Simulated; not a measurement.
Single-point calculation of LaBi₂ClO₄

- system: LaBi₂ClO₄ (8 atoms in the cell)
- method: DFT, PBE, plane waves, PAW, no spin polarisation

The structure derives from a Materials Project entry. The geometry comes from this level: r2scan-rvv10 (a point of a series of volumes). Figures and captions count atoms from 1; the log counts them from 0 in places.

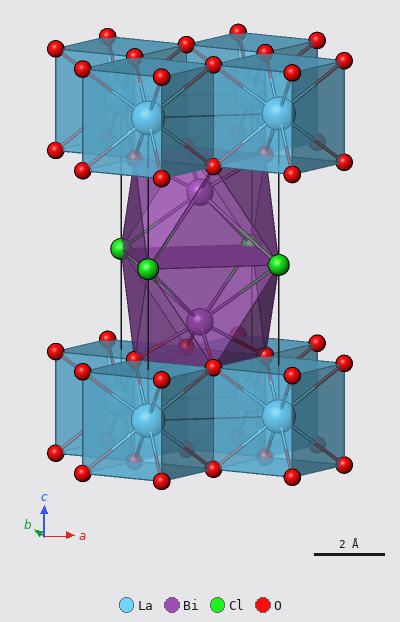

Fig. 1: The structure as given in the input (polyhedral view of the cell of the calculation, seen slightly off an axis; polyhedra are completed across the faces of the cell).

The input:
```yaml
crystal:
  lattice:
    - [3.8312782757, 0.0, 0.0]
    - [0.0, 3.8312782757, 0.0]
    - [0.0, 0.0, 8.7988508554]
  atoms:
    - { symbol: La, position: [0.0, 0.0, 0.0] }
    - { symbol: Bi, position: [0.5, 0.5, 0.2859058362] }
    - { symbol: Bi, position: [0.5, 0.5, 0.7140941638] }
    - { symbol: Cl, position: [0.0, 0.0, 0.5] }
    - { symbol: O, position: [0.0, 0.5, 0.1677881128] }
    - { symbol: O, position: [0.0, 0.5, 0.8322118872] }
    - { symbol: O, position: [0.5, 0.0, 0.1677881128] }
    - { symbol: O, position: [0.5, 0.0, 0.8322118872] }
kpoints:
  mp_grid: { grid: [2, 2, 2] }
hamiltonian:
  xc: pbe
scf:
  occupations: { method: fermi_dirac, width: 0.02 }
  n_extra_bands: 6
output:
  forces: true
  stress: true
  eigenvalues: true
basis:
  ecutwfc: 260
```

Command:
```bash
dft run input.yaml --threads 2 --pin off --max-ram 3686MiB --backend cpu --events-out ev --progress --plain --runs-dir out
```

The program's output:
```
Warning: basis.ecutwfc = 260 eV is below the records' recommended 420 eV, and the density's cutoff is lower with it unless basis.ecutrho_ratio is high enough to keep the records' density cutoff: compare with a run at a higher cutoff
scf.n_extra_bands = 6 over 36 filled bands (N_el = 72.0): the run solves 42 bands
Engine: dft, x86_64-unknown-linux-gnu
Pseudopotentials: kind: paw
Pseudopotential: La, paw, valence charge 11, recommended cutoff 420 eV (normal), La.paw
Pseudopotential: Bi, paw, valence charge 15, recommended cutoff 420 eV (normal), Bi.paw
Pseudopotential: Cl, paw, valence charge 7, recommended cutoff 420 eV (normal), Cl.paw
Pseudopotential: O, paw, valence charge 6, recommended cutoff 420 eV (normal), O.paw
Functional definition: PBE
  parameter kappa = 0.804
  parameter beta = 0.06672455060314922
  exchange = pbe_x(kappa = kappa, mu = beta*pi^2/3)
  correlation = pbe_c(beta = beta)
Crystal: 8 atoms, lattice volume = 129.156 Å³
Basis set: ecut = 260 eV, 1239 PW (Γ), exchange–correlation on 48×48×96 points (8 copies of the dense FFT grid, shifted against one another)
Bands: 42, of which v1, the nominal top of the filled ones, is band 36 counted from 1 (35 counted from 0)
Symmetry: 16 space group operations
Space group: P4/mmm (ITA 123), of the structure as read, at distance tolerance 5.1e-5 Å
k-points: 6 of 8
Non-local potential: La, projectors of the file, l = 0: 3, l = 1: 2, l = 2: 2, l = 3: 3
Non-local potential: Bi, projectors of the file, l = 0: 2, l = 1: 2, l = 2: 2, l = 3: 2
Non-local potential: Cl, projectors of the file, l = 0: 2, l = 1: 2, l = 2: 2
Non-local potential: O, projectors of the file, l = 0: 2, l = 1: 2, l = 2: 1
PAW form: soft (Blöchl's): semilocal exchange-correlation on the pseudo side does not see the compensation charge
PAW one-centre angular grid: La, 590 points (default); XC on 64 Gauss nodes
PAW one-centre angular grid: Bi, 590 points (default); XC on 64 Gauss nodes
PAW one-centre angular grid: Cl, 110 points (default); XC on 64 Gauss nodes
PAW one-centre angular grid: O, 110 points (default); XC on 64 Gauss nodes
Initial density: superposition of atomic densities (neutral atoms: chi_scale 0, normalization atom), corrected by the library's trained network
Initial wavefunctions: pseudopotential atomic-orbital guess
Functional: x = pbe(κ = 0.804, μ = 0.2195149727645171), c = pbe(β = 0.06672455060314922)
SCF iter   1: F=—  HF=-34390.704039 eV  |F-HF|=—  |Δ(HF+E_count)|=         —  Δρ=3.47e-2  dr2=5.02e-1  ethr=1.77e-3  ⟨swp⟩=6.2  Hψ=1033  notcnv=0
preconditioner: auto → Resta (q_TF=auto, 2.475 Å⁻¹)  ε∞=3.9  [insulator: Δε(μ)=1.165 eV  Ē_g=16.174 eV  σ=0.020 eV  W_gap=1.00  n_scr=38 (ndim 8)  ℏωp=27.3 eV  f_vac=0.013  D(μ)=0.00/eV (n_scr^D=0)  ε∞_Penn≈3.9]
SCF iter   2: F=—  HF=-34390.609399 eV  |F-HF|=—  |Δ(HF+E_count)|=   9.46e-2  Δρ=1.27e-2  dr2=1.04e-1  ethr=6.97e-4  ⟨swp⟩=2.7  Hψ=481  notcnv=0  defer=7
SCF iter   3: F=—  HF=-34390.609438 eV  |F-HF|=—  |Δ(HF+E_count)|=   3.89e-5  Δρ=6.87e-3  dr2=1.32e-2  ethr=1.45e-4  ⟨swp⟩=2.7  Hψ=360  notcnv=0  defer=9
SCF iter   4: F=—  HF=-34390.613795 eV  |F-HF|=—  |Δ(HF+E_count)|=   4.36e-3  Δρ=2.14e-3  dr2=1.56e-3  ethr=1.83e-5  ⟨swp⟩=3.0  Hψ=421  notcnv=0  defer=10
SCF iter   5: F=—  HF=-34390.614308 eV  |F-HF|=—  |Δ(HF+E_count)|=   5.13e-4  Δρ=3.42e-4  dr2=5.21e-5  ethr=2.17e-6  ⟨swp⟩=2.3  Hψ=389  notcnv=0  defer=10
SCF iter   6: F=—  HF=-34390.614083 eV  |F-HF|=—  |Δ(HF+E_count)|=   2.26e-4  Δρ=4.41e-5  dr2=4.61e-6  ethr=7.23e-8  ⟨swp⟩=2.2  Hψ=416  notcnv=0  defer=9
SCF iter   7: F=—  HF=-34390.614086 eV  |F-HF|=—  |Δ(HF+E_count)|=   2.79e-6  Δρ=9.13e-6  dr2=1.46e-7  ethr=6.41e-9  ⟨swp⟩=2.0  Hψ=418  notcnv=0  defer=9
SCF iter   8: F=-34390.614086 eV  HF=-34390.614086 eV  |F-HF|=6.05e-9  |Δ(HF+E_count)|=   1.39e-7  Δρ=2.68e-6  dr2=8.96e-9  ethr=1.39e-10  ⟨swp⟩=10.2  Hψ=1116  notcnv=0
SCF 1 converged in 8 iterations: F = -34390.614086 eV  dr2 = 8.96e-9
  greatest PAW one-centre occupation: 1.000 electrons in one spin orbital (limit 2), on the Bi atom at site 2 (counted from 0), in its partial waves of l = 2
```

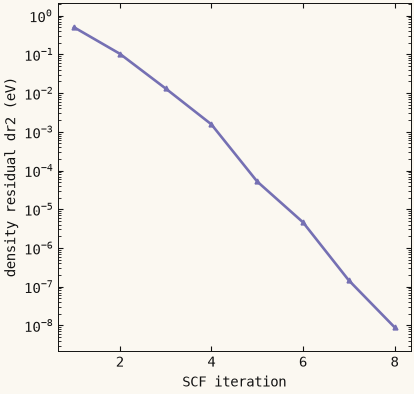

Fig. 2: Convergence of the self-consistent field: density residual dr2 against the SCF iteration. The residual falls at every step.

```
SCF converged after 8 iterations
Free energy (F): -34390.614086 eV
Harris-Foulkes:  -34390.614086 eV  (|F-HF|=6.05e-9)
Internal energy: -34390.614086 eV  (E = F + TS)
E sigma→0 (E₀):  -34390.614086 eV
Fermi energy:    10.708565 eV
--- Per-component energies (eV) ---
  E_band       = -120.164808
  E_kinetic    = 1709.797559
  E_local      = -5038.146270  (includes V_loc(G=0)·N_el)
  E_nonlocal   = 1413.793311
  E_hartree    = 1760.638357
  E_xc         = -861.076656
  E_vxc        = -956.467370  (∫ρ·V_xc dr)
  E_paw        = -28027.458751  (= ΣΔE_a)
  E_vpaw       = -770.466600  (= ΣTr[D̂ρ^β])
  E_aug_tail   = 0.046566  (compensation charges beyond the density's cutoff)
  E_ewald      = -5348.208201
  E_smearing   = -0.000000  (= −TS)
  E_closure    = 0.000000  (closes the sum)
  Σ components = -34390.614086   (vs F -34390.614086, Δ=0.00e0)
--- Forces (eV/Å), atoms counted from 1 ---
  atom   1  La    -0.00000000    -0.00000000     0.00000000
  atom   2  Bi     0.00000000    -0.00000000     1.02167057
  atom   3  Bi     0.00000000    -0.00000000    -1.02167057
  atom   4  Cl    -0.00000000     0.00000000     0.00000000
  atom   5  O      0.00000000    -0.00000000     0.24092037
  atom   6  O      0.00000000    -0.00000000    -0.24092037
  atom   7  O     -0.00000000     0.00000000     0.24092037
  atom   8  O     -0.00000000     0.00000000    -0.24092037
  max |Σ_I F_I| component: 2.09e-23 eV/Å
--- Stress (GPa, compression-positive) ---
       16.288268       0.000000       0.000000
        0.000000      16.288268       0.000000
        0.000000       0.000000      13.956225
  P = ⅓ Tr σ = 15.5109 GPa (155.109 kbar)
--- Band table (eV; the first three rows and the last of 6) ---
  k-point 0: bands = ["-19.3971", "-12.0804", "-12.0718", "-11.8715", "-11.8573", "-11.8573", "-11.8533", "-11.8413", "-11.8413", "-11.7137", "-11.6981", "-8.9893", "-8.2547", "-6.1750", "-5.9630", "-3.9594", "-3.1567", "-3.1567", "-2.1950", "2.0555", "2.3706", "5.4645", "5.4645", "6.0564", "6.0564", "7.1886", "7.7224", "8.2812", "8.4019", "8.4019", "8.6618", "8.6618", "8.6710", "9.3779", "9.3779", "9.4916", "11.3310", "14.2730", "15.7377", "15.8111", "15.8882", "15.8882"]
  k-point 1: bands = ["-19.3954", "-12.0683", "-12.0643", "-11.8533", "-11.8350", "-11.8350", "-11.8309", "-11.8309", "-11.8269", "-11.6960", "-11.6764", "-9.0015", "-8.2291", "-6.1745", "-5.9562", "-4.0023", "-3.1527", "-3.1527", "-2.1321", "1.9186", "2.4911", "5.4491", "5.4491", "6.1666", "6.1666", "7.2827", "7.8202", "8.3148", "8.3537", "8.3537", "8.7113", "8.7113", "8.7372", "9.2716", "9.4062", "9.4062", "11.8029", "13.6388", "15.8623", "15.8732", "15.8732", "15.9280"]
  k-point 2: bands = ["-19.2891", "-11.9973", "-11.9890", "-11.9726", "-11.9530", "-11.8520", "-11.8205", "-11.8074", "-11.7945", "-11.7401", "-11.7321", "-8.1889", "-7.4314", "-7.4135", "-6.9101", "-3.6791", "-3.0496", "-2.6122", "-2.4017", "0.9792", "1.3034", "5.8964", "5.9802", "6.1844", "6.1889", "6.4790", "7.2083", "7.3793", "8.0742", "8.4897", "8.5550", "8.6575", "9.0351", "9.3037", "9.7378", "9.8780", "13.5823", "14.7316", "15.3781", "15.6045", "15.8999", "15.9792"]
  k-point 5: bands = ["-19.1839", "-12.0090", "-12.0090", "-11.9962", "-11.9962", "-11.7885", "-11.7824", "-11.7602", "-11.7543", "-11.7492", "-11.7378", "-7.7680", "-7.7680", "-6.9646", "-6.9646", "-3.5468", "-3.4094", "-2.3668", "-2.3668", "-0.5259", "-0.4938", "6.2266", "6.2266", "6.4335", "7.0208", "7.5572", "7.5572", "7.5865", "8.0948", "8.0948", "8.2983", "8.4233", "9.0450", "9.1277", "9.3194", "9.5526", "14.5469", "14.5469", "14.6195", "15.4216", "15.7312", "15.7312"]
```

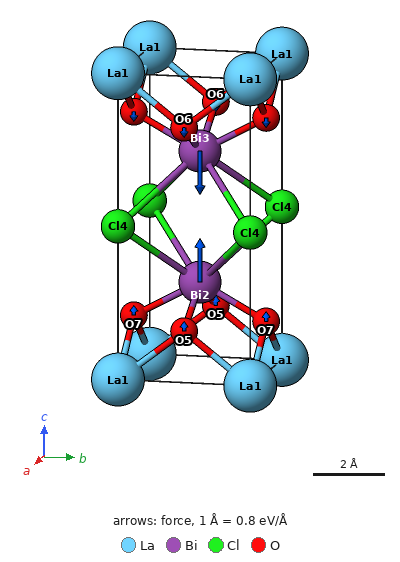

Fig. 3: Forces on the atoms as blue arrows (ball-and-stick view of the cell of the calculation, seen slightly off an axis; atoms are numbered from 1 in the order of the input). The largest act on Bi2, Bi3 (1.02 eV/Å). 

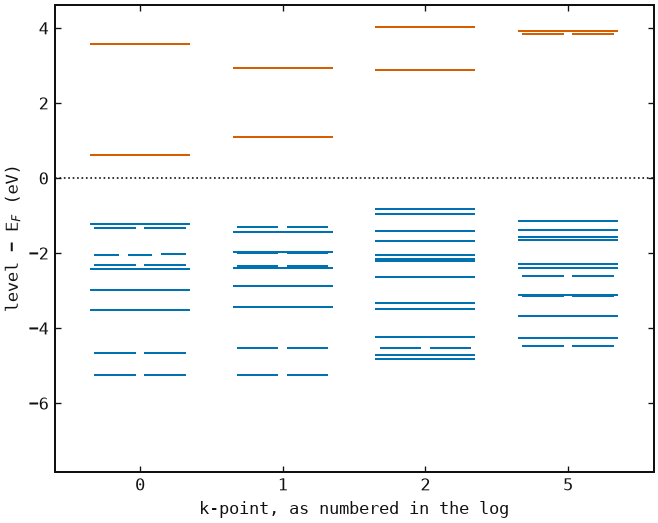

Fig. 4: Kohn–Sham levels near the Fermi level (dotted) at the few k-points that the log prints; levels within 0.02 eV of each other stand side by side. Among these points the highest filled and lowest empty levels are 1.45 eV apart; the gap on the full mesh, 1.26 eV, has an edge at a point that isn't printed.

Results in brief:

| quantity | value |
| --- | --- |
| outcome | converged |
| space group (tolerance 0.01 Å) | P4/mmm (123) |
| electrons treated | 72 |
| free energy | −34390.6141 eV |
| Fermi energy | 10.709 eV |
| gap on the k-point mesh | 1.26 eV |
| pressure | 15.51 GPa |
| largest force (length of the vector) | 1.022 eV/Å |
| hardware | 2 threads of AMD EPYC (Zen 5), 32 GiB of memory available, shared host |
| peak memory | 0.42 GiB |

Remarks:

The program warns: the cutoff is below the recommended one. Spin–orbit coupling is left out, which matters for Bi. The k-point mesh is coarse for a cell of this size, so the results may not be converged.

Timing: the PBE single point behind this (8 atoms in its input) took 0.41 s of wall time on 2 threads of AMD EPYC 9R45 (Zen 5). The machine was shared, and the program was a development build.
